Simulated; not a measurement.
**ZrO2: a changed input and its effect**

System: ZrO2 (6 atoms in the cell).
Method of run 1: DFT, PBE, plane waves, PAW, no spin polarisation.

The structure derives from a Materials Project entry. The geometry comes from this level: PBE. Text and figures count atoms from 1; the logs count them from 0 in places.

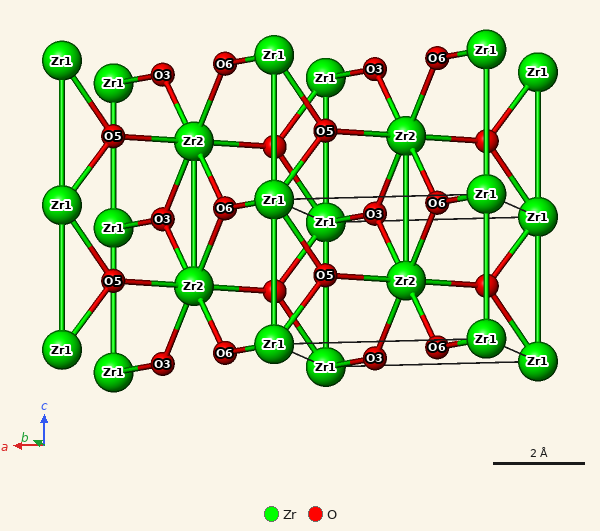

The input geometry (ball-and-stick view of the cell of the calculation, repeated 2 × 1 × 2, seen at an oblique angle; atoms are numbered from 1 in the order of the input). An atom can appear more than once, as a periodic image. Near neighbours in the periodic cell (some may lie outside the picture): Zr has 6 O at 2.07 to 2.08 Å and 2 Zr at 3.20 Å; O has 3 Zr at 2.07 to 2.08 Å.

**The input, run 1**
```yaml
crystal:
  lattice:
    - [4.8011959103, 0.0, 0.0]
    - [0.0, 4.8011959103, 0.0]
    - [0.0, 0.0, 3.1973764929]
  atoms:
    - { symbol: Zr, position: [0.0, 0.0, 0.0] }
    - { symbol: Zr, position: [0.5, 0.5, 0.5] }
    - { symbol: O, position: [0.6941653435, 0.3058346565, 0.0] }
    - { symbol: O, position: [0.1941653435, 0.1941653435, 0.5] }
    - { symbol: O, position: [0.8058346565, 0.8058346565, 0.5] }
    - { symbol: O, position: [0.3058346565, 0.6941653435, 0.0] }
kpoints:
  mp_grid: { grid: [4, 4, 6] }
hamiltonian:
  xc: pbe
scf:
  occupations: { method: fixed }
  n_extra_bands: 5
output:
  forces: true
  stress: true
  eigenvalues: true
```

Launched with:
```bash
dft run input.yaml --threads 2 --pin off --max-ram 3686MiB --backend cpu --events-out ev --progress --plain --runs-dir out
```

Hardware: 2 threads of Arm Neoverse V2, 24 GiB of memory available, shared host.

**Output, shortened to warnings, some set-up lines, iterations and results (run 1)**
```
Basis set: ecut = 420 eV, 1431 PW (Γ), exchange–correlation on 72×72×48 points (8 copies of the dense FFT grid, shifted against one another)
Symmetry: 16 space group operations
k-points: 24 of 96
Initial density: superposition of atomic densities (neutral atoms: chi_scale 0, normalization atom), corrected by the library's trained network
[...]
SCF iter   1: F=—  HF=-10647.603395 eV  |F-HF|=—  |Δ(HF+E_count)|=         —  Δρ=2.38e-3  dr2=3.32e-3  ethr=1.77e-3  ⟨swp⟩=4.0  Hψ=2625  notcnv=0  defer=45
SCF iter   2: F=—  HF=-10647.602825 eV  |F-HF|=—  |Δ(HF+E_count)|=   5.70e-4  Δρ=1.14e-3  dr2=6.18e-4  ethr=6.92e-6  ⟨swp⟩=2.0  Hψ=1512  notcnv=0  defer=72
SCF iter   3: F=—  HF=-10647.602938 eV  |F-HF|=—  |Δ(HF+E_count)|=   1.13e-4  Δρ=4.70e-4  dr2=1.30e-4  ethr=1.29e-6  ⟨swp⟩=2.0  Hψ=953  notcnv=0  defer=60
SCF iter   4: F=—  HF=-10647.602979 eV  |F-HF|=—  |Δ(HF+E_count)|=   4.10e-5  Δρ=9.50e-5  dr2=3.95e-6  ethr=2.70e-7  ⟨swp⟩=2.5  Hψ=1176  notcnv=0  defer=29
SCF iter   5: F=—  HF=-10647.602960 eV  |F-HF|=—  |Δ(HF+E_count)|=   1.85e-5  Δρ=1.37e-5  dr2=8.13e-8  ethr=8.22e-9  ⟨swp⟩=2.3  Hψ=1115  notcnv=0  defer=23
SCF iter   6: F=-10647.602961 eV  HF=-10647.602961 eV  |F-HF|=1.34e-8  |Δ(HF+E_count)|=   1.21e-7  Δρ=4.00e-6  dr2=7.90e-9  ethr=1.69e-10  ⟨swp⟩=7.8  Hψ=3260  notcnv=0
SCF 1 converged in 6 iterations: F = -10647.602961 eV  dr2 = 7.90e-9
SCF converged after 6 iterations
Free energy (F): -10647.602961 eV
Harris-Foulkes:  -10647.602961 eV  (|F-HF|=1.34e-8)
Internal energy: -10647.602961 eV  (E = F + TS)
E sigma→0 (E₀):  -10647.602961 eV
Fermi energy:    9.641965 eV
--- Per-component energies (eV) ---
  E_band       = -220.990705
  E_kinetic    = 1381.363941
  E_local      = -2713.516830  (includes V_loc(G=0)·N_el)
  E_nonlocal   = 342.561246
  E_hartree    = 917.900684
  E_xc         = -624.629748
  E_vxc        = -766.399236  (∫ρ·V_xc dr)
  E_paw        = -6538.506267  (= ΣΔE_a)
  E_vpaw       = -300.812757  (= ΣTr[D̂ρ^β])
  E_aug_tail   = 0.010111  (compensation charges beyond the density's cutoff)
  E_ewald      = -3412.786097
  E_smearing   = -0.000000  (= −TS)
  E_closure    = -0.000000  (closes the sum)
  Σ components = -10647.602961   (vs F -10647.602961, Δ=0.00e0)
--- Forces (eV/Å), atoms counted from 1 ---
  atom   1  Zr     0.00000000     0.00000000     0.00000000
  atom   2  Zr     0.00000000    -0.00000000     0.00000000
  atom   3  O      0.14932025    -0.14932025     0.00000000
  atom   4  O      0.14932025     0.14932025     0.00000000
  atom   5  O     -0.14932025    -0.14932025     0.00000000
  atom   6  O     -0.14932025     0.14932025     0.00000000
  max |Σ_I F_I| component: 2.78e-17 eV/Å
--- Stress (GPa, compression-positive) ---
       12.927536       0.000000       0.000000
        0.000000      12.927536       0.000000
        0.000000       0.000000      17.391326
  P = ⅓ Tr σ = 14.4155 GPa (144.155 kbar)
```

For run 2 the input was changed thus:
```diff
-    - [4.8011959103, 0.0, 0.0]
-    - [0.0, 4.8011959103, 0.0]
-    - [0.0, 0.0, 3.1973764929]
+    - [4.9012494845, 0.0, 0.0]
+    - [0.0, 4.9012494845, 0.0]
+    - [0.0, 0.0, 3.2640075889]
```

Predict how the results change.

With the same functional and potentials, run 2 lies 33.4 meV per atom lower. The gap on the mesh goes from 3.78 to 3.57 eV. The pressure goes from 14.42 to 0.00 GPa. The largest force goes from 0.211 to 0.000 eV/Å. The volume per atom goes from 12.28 to 13.07 Å³. The cell is scaled evenly with the atoms at fixed fractional positions, so −ΔP/Δ ln V estimates the bulk modulus midway between the two volumes: about 230 GPa. The number of SCF iterations is the same. The plane waves at Γ go from 1431 to 1535.

**Output, shortened to warnings, some set-up lines, iterations and results (run 2)**
```
Basis set: ecut = 420 eV, 1535 PW (Γ), exchange–correlation on 72×72×48 points (8 copies of the dense FFT grid, shifted against one another)
Symmetry: 16 space group operations
k-points: 24 of 96
Initial density: superposition of atomic densities (neutral atoms: chi_scale 0, normalization atom), corrected by the library's trained network
[...]
SCF iter   1: F=—  HF=-10647.804306 eV  |F-HF|=—  |Δ(HF+E_count)|=         —  Δρ=2.62e-3  dr2=4.87e-3  ethr=1.77e-3  ⟨swp⟩=3.9  Hψ=2604  notcnv=0  defer=45
SCF iter   2: F=—  HF=-10647.803226 eV  |F-HF|=—  |Δ(HF+E_count)|=   1.08e-3  Δρ=1.26e-3  dr2=7.74e-4  ethr=1.01e-5  ⟨swp⟩=2.0  Hψ=1512  notcnv=0  defer=72
SCF iter   3: F=—  HF=-10647.803223 eV  |F-HF|=—  |Δ(HF+E_count)|=   2.40e-6  Δρ=5.65e-4  dr2=1.99e-4  ethr=1.61e-6  ⟨swp⟩=2.0  Hψ=949  notcnv=0  defer=55
SCF iter   4: F=—  HF=-10647.803277 eV  |F-HF|=—  |Δ(HF+E_count)|=   5.35e-5  Δρ=9.42e-5  dr2=4.48e-6  ethr=4.14e-7  ⟨swp⟩=2.5  Hψ=1206  notcnv=0  defer=42
SCF iter   5: F=—  HF=-10647.803173 eV  |F-HF|=—  |Δ(HF+E_count)|=   1.04e-4  Δρ=1.36e-5  dr2=8.47e-8  ethr=2.08e-10  ⟨swp⟩=8.1  Hψ=3694  notcnv=0
SCF iter   6: F=-10647.803174 eV  HF=-10647.803174 eV  |F-HF|=1.20e-8  |Δ(HF+E_count)|=   1.48e-7  Δρ=3.41e-6  dr2=6.62e-9  ethr=1.77e-10  ⟨swp⟩=2.1  Hψ=2296  notcnv=0
SCF 1 converged in 6 iterations: F = -10647.803174 eV  dr2 = 6.62e-9
SCF converged after 6 iterations
Free energy (F): -10647.803174 eV
Harris-Foulkes:  -10647.803174 eV  (|F-HF|=1.20e-8)
Internal energy: -10647.803174 eV  (E = F + TS)
E sigma→0 (E₀):  -10647.803174 eV
Fermi energy:    8.807858 eV
--- Per-component energies (eV) ---
  E_band       = -263.217177
  E_kinetic    = 1370.027711
  E_local      = -2802.095003  (includes V_loc(G=0)·N_el)
  E_nonlocal   = 342.125692
  E_hartree    = 944.384080
  E_xc         = -621.745534
  E_vxc        = -762.489749  (∫ρ·V_xc dr)
  E_paw        = -6537.392266  (= ΣΔE_a)
  E_vpaw       = -299.564786  (= ΣTr[D̂ρ^β])
  E_aug_tail   = 0.009999  (compensation charges beyond the density's cutoff)
  E_ewald      = -3343.117853
  E_smearing   = -0.000000  (= −TS)
  E_closure    = 0.000000  (closes the sum)
  Σ components = -10647.803174   (vs F -10647.803174, Δ=0.00e0)
--- Forces (eV/Å), atoms counted from 1 ---
  atom   1  Zr     0.00000000    -0.00000000     0.00000000
  atom   2  Zr     0.00000000     0.00000000     0.00000000
  atom   3  O      0.00007765    -0.00007765     0.00000000
  atom   4  O      0.00007765     0.00007765     0.00000000
  atom   5  O     -0.00007765    -0.00007765     0.00000000
  atom   6  O     -0.00007765     0.00007765     0.00000000
  max |Σ_I F_I| component: 1.73e-18 eV/Å
--- Stress (GPa, compression-positive) ---
        0.002540       0.000000       0.000000
        0.000000       0.002540       0.000000
        0.000000       0.000000       0.005381
  P = ⅓ Tr σ = 0.0035 GPa (0.035 kbar)
```

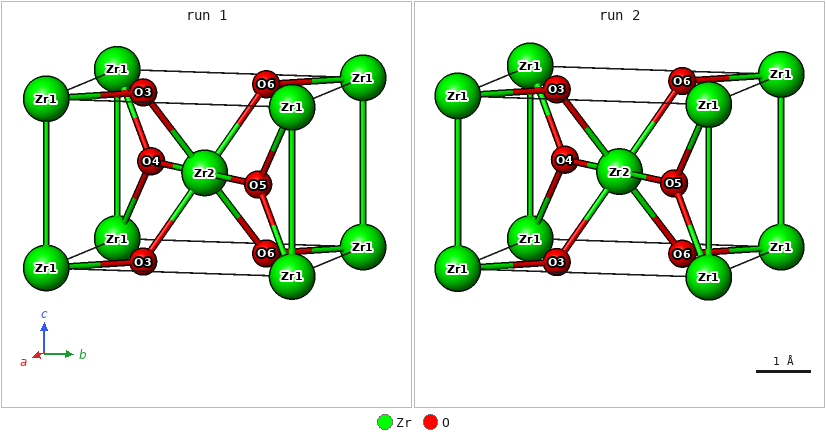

The two input geometries at one scale (ball-and-stick view of the cell of the calculation, seen slightly off an axis). No atom moves by more than 0.005 Å relative to the cell. Cell: a = b 4.801 → 4.901 Å (+2.1 %), c 3.197 → 3.264 Å (+2.1 %). Volume +6.4 %. Among the contacts that change: Zr1–Zr1 3.197 → 3.264 Å, Zr1–O3 2.077 → 2.120 Å, Zr1–O4 2.072 → 2.115 Å.

**The two runs side by side**

| quantity | run 1 | run 2 |
| --- | --- | --- |
| outcome | converged | converged |
| free energy per atom (eV) | −1774.6005 | −1774.6339 |
| gap on the mesh (eV) | 3.78 | 3.57 |
| pressure (GPa) | 14.42 | 0.00 |
| volume per atom (Å³) | 12.28 | 13.07 |
| largest force (eV/Å) | 0.211 | 0.000 |
| SCF iterations | 6 | 6 |
| irreducible k-points | 24 | 24 |
| plane waves at Γ | 1431 | 1535 |
| wall time (shared host) | 1.3 s | 1.5 s |

For run 1: The cell is under a pressure of 14.4 GPa at this level, so it is not at its equilibrium volume.
